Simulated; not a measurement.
# AlSiH2 (doublet): PBE, r2SCAN, PBE0, B3LYP, wB97M-V, B2PLYP, RPA-PBE over vertical spin and charge gaps, cc-pVTZ

How well do these functionals follow the top wave-function level for AlSiH2 (doublet) over vertical spin and charge gaps?

Computed with an electronic-structure code, Gaussian basis. Level: cc-pVTZ, all electrons in the functionals, frozen cores in the correlation of double hybrids and RPA.

To be run: PBE, r2SCAN, PBE0, B3LYP, wB97M-V, B2PLYP, RPA-PBE, at charge 0, doublet; charge 0, quartet; charge 1, singlet; charge 1, triplet.

9 further runs of the same task are left out: 4 for a known fault of the program, 5 set aside as unsound or not needed.

### Step 1. The system

The geometry is a PBE0/def2-TZVP stationary point (not a proven minimum).

4 atoms, charge 0, spin multiplicity 2.

Atoms are counted from 1 here; the program's logs count them from 0.

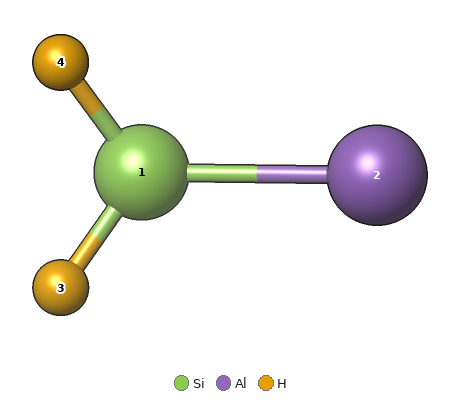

The geometry (silicon green, aluminium purple, hydrogen amber); atoms are numbered from 1 in the order of the file.

No dispersion term is added; wB97M-V holds VV10 nonlocal correlation. B3LYP takes the VWN-RPA correlation.

The geometry shown and the zero of energy belong to the point charge 0, doublet. The yardstick, UCCSDT(Q), and other wave-function levels (R restricted, U unrestricted, valence and pair active spaces) come from earlier runs.

### Step 2. PBE, charge 0, doublet

Contents of in.yaml:

```yaml
crystal:
  periodic: [false, false, false]
  atoms:
    - {symbol: Si, position_ang: [-0.056321, 0.000000, 1.156776]}
    - {symbol: Al, position_ang: [0.030473, 0.000000, -1.350744]}
    - {symbol: H, position_ang: [0.376805, -1.189387, 1.962674]}
    - {symbol: H, position_ang: [0.376805, 1.189387, 1.962674]}
basis:
  gaussian: {orbitals: cc-pVTZ}
magnetization: {spin_polarized: true, initial_magnetization: 1}
hamiltonian: {xc: {name: PBE}}
output: {orbitals: {seedname: orbitals}}
```

Run with:

```
> dft run in.yaml --threads 2 --pin off --events-out ev --progress --plain --max-ram 16896MiB --backend cuda --devices 0, --max-vram 18GiB
```

The program printed, cut to the lines that bear on the results:

```text
Functional definition: PBE
  name "PBE"
  cite "Perdew, Burke & Ernzerhof, Phys. Rev. Lett. 77, 3865 (1996) doi:10.1103/PhysRevLett.77.3865"
  parent pbe
[...]
668 factors; their error is unknown
[...]
mean field -14497.51310217 eV, -532.7737797374 hartree, gradient 2.3e-5 eV, S^2 0.769838; 5 other end points of the search recorded, 0 dependent functions left out
reference -14497.51313614 eV, -532.7737809858 hartree; 15, 14 occupied and 81, 82 virtual orbitals, 668 factors
Total energy: -14497.51313614 eV, -532.7737809858 hartree
```

It took 11 s on 1 × H100 (card shared with other runs) with 2 threads of AMD EPYC 7R13, shared host; peak host memory 0.8 GiB.

From the report: ⟨S²⟩ of the determinant 0.770 (pure doublet: 0.75).

### Step 3. PBE, charge 0, quartet

Changes to in.yaml since step 2:

```diff
@@ -9,3 +9,3 @@
   gaussian: {orbitals: cc-pVTZ}
-magnetization: {spin_polarized: true, initial_magnetization: 1}
+magnetization: {spin_polarized: true, initial_magnetization: 3}
 hamiltonian: {xc: {name: PBE}}
```

The command is unchanged.

The program printed, cut to the lines that bear on the results:

```text
Functional definition: PBE
  name "PBE"
  cite "Perdew, Burke & Ernzerhof, Phys. Rev. Lett. 77, 3865 (1996) doi:10.1103/PhysRevLett.77.3865"
  parent pbe
[...]
668 factors; their error is unknown
[...]
mean field -14495.97088033 eV, -532.7171041301 hartree, gradient 6.3e-6 eV, S^2 3.754442; 4 other end points of the search recorded, 0 dependent functions left out
reference -14495.97091792 eV, -532.7171055117 hartree; 16, 13 occupied and 80, 83 virtual orbitals, 668 factors
Total energy: -14495.97091792 eV, -532.7171055117 hartree
```

It took 5.5 s on 1 × H100 (card shared with other runs) with 2 threads of AMD EPYC 7R13, shared host; peak host memory 0.79 GiB.

From the report: ⟨S²⟩ of the determinant 3.754 (pure quartet: 3.75).

From charge 0, doublet: +148.8 kJ/mol.

### Step 4. PBE, charge 1, singlet

Changes to in.yaml since step 3:

```diff
@@ -9,3 +9,4 @@
   gaussian: {orbitals: cc-pVTZ}
-magnetization: {spin_polarized: true, initial_magnetization: 3}
+total_charge: 1
+magnetization: {spin_polarized: true, initial_magnetization: 0}
 hamiltonian: {xc: {name: PBE}}
```

Run with:

```
> dft run in.yaml --threads 1 --pin off --events-out ev --progress --plain --max-ram 2816MiB --backend cpu
```

The program printed, cut to the lines that bear on the results:

```text
Functional definition: PBE
  name "PBE"
  cite "Perdew, Burke & Ernzerhof, Phys. Rev. Lett. 77, 3865 (1996) doi:10.1103/PhysRevLett.77.3865"
  parent pbe
[...]
668 factors; their error is unknown
[...]
mean field -14490.04853472 eV, -532.4994619431 hartree, gradient 4.5e-5 eV, S^2 0.394884; 5 other end points of the search recorded, 0 dependent functions left out
reference -14490.04857272 eV, -532.4994633397 hartree; 14, 14 occupied and 82, 82 virtual orbitals, 668 factors
Total energy: -14490.04857272 eV, -532.4994633397 hartree
```

Run time: 7.5 s. Hardware: 1 thread of AMD EPYC 7R13, shared host.

From the report: ⟨S²⟩ of the determinant 0.395 (pure singlet: 0.00).

From charge 0, doublet: +720.2 kJ/mol.

### Step 5. PBE, charge 1, triplet

Changes to in.yaml since step 4:

```diff
@@ -10,3 +10,3 @@
 total_charge: 1
-magnetization: {spin_polarized: true, initial_magnetization: 0}
+magnetization: {spin_polarized: true, initial_magnetization: 2}
 hamiltonian: {xc: {name: PBE}}
```

Run with:

```
> dft run in.yaml --threads 2 --pin off --events-out ev --progress --plain --max-ram 16896MiB --backend cuda --devices 0, --max-vram 18GiB
```

The program printed, cut to the lines that bear on the results:

```text
Functional definition: PBE
  name "PBE"
  cite "Perdew, Burke & Ernzerhof, Phys. Rev. Lett. 77, 3865 (1996) doi:10.1103/PhysRevLett.77.3865"
  parent pbe
[...]
668 factors; their error is unknown
[...]
mean field -14489.70190726 eV, -532.4867236192 hartree, gradient 2.4e-5 eV, S^2 2.006228; 3 other end points of the search recorded, 0 dependent functions left out
reference -14489.70194750 eV, -532.4867250977 hartree; 15, 13 occupied and 81, 83 virtual orbitals, 668 factors
Total energy: -14489.70194750 eV, -532.4867250977 hartree
```

It took 1.7 s on 1 × H100 (card shared with other runs) with 2 threads of AMD EPYC 7R13, shared host; peak host memory 0.79 GiB.

From the report: ⟨S²⟩ of the determinant 2.006 (pure triplet: 2.00).

From charge 0, doublet: +753.7 kJ/mol.

### Step 6. r2SCAN, charge 0, doublet

Changes to in.yaml since step 5:

```diff
@@ -9,5 +9,4 @@
   gaussian: {orbitals: cc-pVTZ}
-total_charge: 1
-magnetization: {spin_polarized: true, initial_magnetization: 2}
-hamiltonian: {xc: {name: PBE}}
-output: {orbitals: {seedname: orbitals}}
+magnetization: {spin_polarized: true, initial_magnetization: 1}
+hamiltonian: {xc: {name: r2SCAN}}
+output: {forces: true}
```

Same command.

The program printed:

```text
Functional definition: r2SCAN
  name "r2SCAN"
  cite "Furness, Kaplan, Ning, Perdew & Sun, J. Phys. Chem. Lett. 11, 8208 (2020) doi:10.1021/acs.jpclett.0c02405"
  cite "Furness, Kaplan, Ning, Perdew & Sun, J. Phys. Chem. Lett. 11, 9248 (2020) doi:10.1021/acs.jpclett.0c03077"
  parent r2scan
  parameter k0 = 0.174
  parameter k1 = 0.065
  parameter a1 = 4.9479
  exchange = r2scan_x(k0 = k0, k1 = k1, a1 = a1)
  correlation = r2scan_c
668 factors; their error is unknown
mean field evaluation 1: about -14501.6059 eV, gradient 1.4e1 eV
mean field evaluation 2: about -14493.9899 eV, gradient 2.8e1 eV
mean field evaluation 4: about -14503.7602 eV, gradient 1.3e0 eV
mean field evaluation 8: about -14503.7900 eV, gradient 1.2e-1 eV
mean field evaluation 16: about -14503.7630 eV, gradient 1.1e-3 eV
mean field evaluation 32: about -14503.7630 eV, gradient 7.0e-4 eV
mean field -14503.76299587 eV, -533.0034590945 hartree, gradient 1.8e-5 eV, S^2 0.808152; 4 other end points of the search recorded, 0 dependent functions left out
the calculation of the forces begins
reference -14503.76300997 eV, -533.0034596126 hartree; 15, 14 occupied and 81, 82 virtual orbitals, 668 factors
Total energy: -14503.76300997 eV, -533.0034596126 hartree
Atom 0 at    -0.056321     0.000000     1.156776 Å, force    -0.069668     0.000000    -0.050234 eV/Å
Atom 1 at     0.030473     0.000000    -1.350744 Å, force     0.012210     0.000000     0.017521 eV/Å
Atom 2 at     0.376805    -1.189387     1.962674 Å, force     0.028729    -0.024146     0.016356 eV/Å
Atom 3 at     0.376805     1.189387     1.962674 Å, force     0.028729     0.024146     0.016356 eV/Å
Dipole moment:    -0.028752     0.000000    -0.148429 e Å
```

Run time: 11 s. Hardware: 1 × H100 (card shared with other runs) with 2 threads of AMD EPYC 7R13, shared host; peak host memory 0.82 GiB.

From the report: ⟨S²⟩ of the determinant 0.808 (pure doublet: 0.75).

### Step 7. r2SCAN, charge 0, quartet

Changes to in.yaml since step 6:

```diff
@@ -9,4 +9,3 @@
   gaussian: {orbitals: cc-pVTZ}
-magnetization: {spin_polarized: true, initial_magnetization: 1}
+magnetization: {spin_polarized: true, initial_magnetization: 3}
 hamiltonian: {xc: {name: r2SCAN}}
-output: {forces: true}
```

The command is unchanged.

The program printed, cut to the lines that bear on the results:

```text
Functional definition: r2SCAN
  name "r2SCAN"
  cite "Furness, Kaplan, Ning, Perdew & Sun, J. Phys. Chem. Lett. 11, 8208 (2020) doi:10.1021/acs.jpclett.0c02405"
  cite "Furness, Kaplan, Ning, Perdew & Sun, J. Phys. Chem. Lett. 11, 9248 (2020) doi:10.1021/acs.jpclett.0c03077"
  parent r2scan
[...]
668 factors; their error is unknown
[...]
mean field -14502.42007020 eV, -532.9541074863 hartree, gradient 1.1e-5 eV, S^2 3.760584; 4 other end points of the search recorded, 0 dependent functions left out
reference -14502.42008472 eV, -532.9541080199 hartree; 16, 13 occupied and 80, 83 virtual orbitals, 668 factors
Total energy: -14502.42008472 eV, -532.9541080199 hartree
```

Run time: 2.4 s. Hardware: 1 × H100 (card shared with other runs) with 2 threads of AMD EPYC 7R13, shared host; peak host memory 0.82 GiB.

From the report: ⟨S²⟩ of the determinant 3.761 (pure quartet: 3.75).

From charge 0, doublet: +129.6 kJ/mol.

### Step 8. r2SCAN, charge 1, singlet

Changes to in.yaml since step 7:

```diff
@@ -9,3 +9,4 @@
   gaussian: {orbitals: cc-pVTZ}
-magnetization: {spin_polarized: true, initial_magnetization: 3}
+total_charge: 1
+magnetization: {spin_polarized: true, initial_magnetization: 0}
 hamiltonian: {xc: {name: r2SCAN}}
```

Run with:

```
> dft run in.yaml --threads 1 --pin off --events-out ev --progress --plain --max-ram 2816MiB --backend cpu
```

The program printed, cut to the lines that bear on the results:

```text
Functional definition: r2SCAN
  name "r2SCAN"
  cite "Furness, Kaplan, Ning, Perdew & Sun, J. Phys. Chem. Lett. 11, 8208 (2020) doi:10.1021/acs.jpclett.0c02405"
  cite "Furness, Kaplan, Ning, Perdew & Sun, J. Phys. Chem. Lett. 11, 9248 (2020) doi:10.1021/acs.jpclett.0c03077"
  parent r2scan
[...]
668 factors; their error is unknown
[...]
mean field -14496.24849318 eV, -532.7273062141 hartree, gradient 2.1e-5 eV, S^2 0.650197; 4 other end points of the search recorded, 0 dependent functions left out
reference -14496.24850861 eV, -532.7273067811 hartree; 14, 14 occupied and 82, 82 virtual orbitals, 668 factors
Total energy: -14496.24850861 eV, -532.7273067811 hartree
```

Run time: 12 s. Hardware: 1 thread of AMD EPYC 7R13, shared host.

From the report: ⟨S²⟩ of the determinant 0.650 (pure singlet: 0.00). The determinant is far from a pure spin state, so its energy mixes those of several spin states (harmless only where they are near-degenerate, as at dissociation).

From charge 0, doublet: +725.0 kJ/mol.

### Step 9. r2SCAN, charge 1, triplet

Changes to in.yaml since step 8:

```diff
@@ -10,3 +10,3 @@
 total_charge: 1
-magnetization: {spin_polarized: true, initial_magnetization: 0}
+magnetization: {spin_polarized: true, initial_magnetization: 2}
 hamiltonian: {xc: {name: r2SCAN}}
```

Run with:

```
> dft run in.yaml --threads 2 --pin off --events-out ev --progress --plain --max-ram 16896MiB --backend cuda --devices 0, --max-vram 18GiB
```

The program printed, cut to the lines that bear on the results:

```text
Functional definition: r2SCAN
  name "r2SCAN"
  cite "Furness, Kaplan, Ning, Perdew & Sun, J. Phys. Chem. Lett. 11, 8208 (2020) doi:10.1021/acs.jpclett.0c02405"
  cite "Furness, Kaplan, Ning, Perdew & Sun, J. Phys. Chem. Lett. 11, 9248 (2020) doi:10.1021/acs.jpclett.0c03077"
  parent r2scan
[...]
668 factors; their error is unknown
[...]
mean field -14496.03038138 eV, -532.7192907533 hartree, gradient 5.0e-5 eV, S^2 2.015370; 0 other end points of the search recorded, 0 dependent functions left out
reference -14496.03039698 eV, -532.7192913268 hartree; 15, 13 occupied and 81, 83 virtual orbitals, 668 factors
Total energy: -14496.03039698 eV, -532.7192913268 hartree
```

Wall time 1.5 s (1 × H100 (card shared with other runs) with 2 threads of AMD EPYC 7R13, shared host); peak host memory 0.82 GiB.

From the report: ⟨S²⟩ of the determinant 2.015 (pure triplet: 2.00).

From charge 0, doublet: +746.1 kJ/mol.

### Step 10. PBE0, charge 0, doublet

Changes to in.yaml since step 9:

```diff
@@ -9,4 +9,4 @@
   gaussian: {orbitals: cc-pVTZ}
-total_charge: 1
-magnetization: {spin_polarized: true, initial_magnetization: 2}
-hamiltonian: {xc: {name: r2SCAN}}
+magnetization: {spin_polarized: true, initial_magnetization: 1}
+hamiltonian: {xc: {name: PBE0}}
+output: {forces: true, orbitals: {seedname: orbitals}}
```

Same command.

The program printed, cut to the lines that bear on the results:

```text
Functional definition: PBE0
  name "PBE0"
  cite "Adamo & Barone, J. Chem. Phys. 110, 6158 (1999) doi:10.1063/1.478522"
  cite "Perdew, Burke & Ernzerhof, Phys. Rev. Lett. 77, 3865 (1996) doi:10.1103/PhysRevLett.77.3865"
  parent pbe
[...]
689 factors; their error is unknown
[...]
mean field -14498.88587896 eV, -532.8242283539 hartree, gradient 3.9e-5 eV, S^2 0.787083; 3 other end points of the search recorded, 0 dependent functions left out
[...]
Total energy: -14498.88590454 eV, -532.8242292938 hartree
Atom 0 at    -0.056321     0.000000     1.156776 Å, force    -0.025910    -0.000000    -0.036547 eV/Å
Atom 1 at     0.030473     0.000000    -1.350744 Å, force    -0.000220    -0.000000    -0.016682 eV/Å
Atom 2 at     0.376805    -1.189387     1.962674 Å, force     0.013065    -0.032977     0.026615 eV/Å
Atom 3 at     0.376805     1.189387     1.962674 Å, force     0.013065     0.032977     0.026615 eV/Å
Dipole moment:    -0.018463     0.000000    -0.165320 e Å
```

It took 9.5 s on 1 × H100 (card shared with other runs) with 2 threads of AMD EPYC 7R13, shared host; peak host memory 0.83 GiB.

From the report: ⟨S²⟩ of the determinant 0.787 (pure doublet: 0.75).

### Step 11. PBE0, charge 0, quartet

Changes to in.yaml since step 10:

```diff
@@ -9,4 +9,4 @@
   gaussian: {orbitals: cc-pVTZ}
-magnetization: {spin_polarized: true, initial_magnetization: 1}
+magnetization: {spin_polarized: true, initial_magnetization: 3}
 hamiltonian: {xc: {name: PBE0}}
-output: {forces: true, orbitals: {seedname: orbitals}}
+output: {orbitals: {seedname: orbitals}}
```

Launched as before.

The program printed, cut to the lines that bear on the results:

```text
Functional definition: PBE0
  name "PBE0"
  cite "Adamo & Barone, J. Chem. Phys. 110, 6158 (1999) doi:10.1063/1.478522"
  cite "Perdew, Burke & Ernzerhof, Phys. Rev. Lett. 77, 3865 (1996) doi:10.1103/PhysRevLett.77.3865"
  parent pbe
[...]
689 factors; their error is unknown
[...]
mean field -14497.38189526 eV, -532.7689579725 hartree, gradient 1.9e-5 eV, S^2 3.757366; 1 other end points of the search recorded, 0 dependent functions left out
reference -14497.38192366 eV, -532.7689590159 hartree; 16, 13 occupied and 80, 83 virtual orbitals, 689 factors
Total energy: -14497.38192366 eV, -532.7689590159 hartree
```

Wall time 1.8 s (1 × H100 (card shared with other runs) with 2 threads of AMD EPYC 7R13, shared host); peak host memory 0.81 GiB.

From the report: ⟨S²⟩ of the determinant 3.757 (pure quartet: 3.75).

From charge 0, doublet: +145.1 kJ/mol.

(Part 1 of 3 ends here.)
